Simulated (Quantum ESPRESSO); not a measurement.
# Rb: phonon dispersion

Rb (space group Fm3̄m, No. 225); a = 6.780 Å. Frequencies computed with LDA in Quantum ESPRESSO by linear response on a 4 × 4 × 4 mesh of wavevectors (a plane-wave cutoff of 626 eV and 12 × 12 × 12 k-points), at the computed lattice constants. The density of states is smoothed a little.

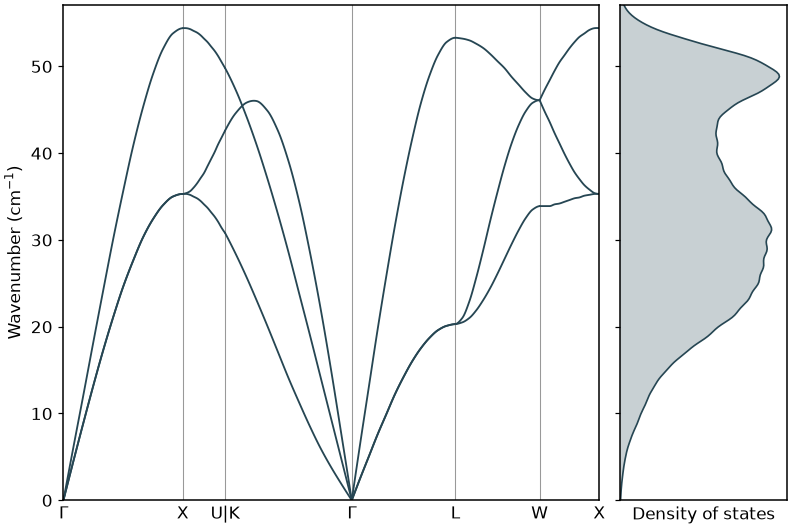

One atom in the primitive cell leaves just the three acoustic branches. The highest frequency on these lines is 54.4 cm⁻¹, at X. Half of the modes lie below 33.0 cm⁻¹. Along Γ–X, for example, the two lowest branches coincide: they are the transverse acoustic pair, which reaches 35.3 cm⁻¹ at X. The slopes of the acoustic branches next to Γ give speeds of sound towards X of 1.1 km/s for the two transverse waves and 1.5 km/s for the longitudinal one.

This is not the usual form of Rb, which has the space group Im3̄m.

Wall times in the study that this comes from, which may hold more runs than are used here (LDA, Rb, 1 atom, k-mesh 12×12×12, cutoff 46 Ry), on shared hosts:

| program | run | q-mesh | hardware | wall time |
| --- | --- | --- | --- | --- |
| Quantum ESPRESSO's pw.x | SCF | – | 4 MPI ranks of Arm Neoverse V2 | 6.7 s |
| Quantum ESPRESSO's ph.x | phonons by linear response | 4×4×4 | 4 MPI ranks of Arm Neoverse V2 | 24 min |
| Quantum ESPRESSO's matdyn.x | phonon dispersion | 4×4×4 | 1 thread of Arm Neoverse V2 | 0.45 s |

Each time is that of one step. Some steps read the files of earlier runs, which need not all be listed here.

[This study's Quantum ESPRESSO runs used version 7.5.]
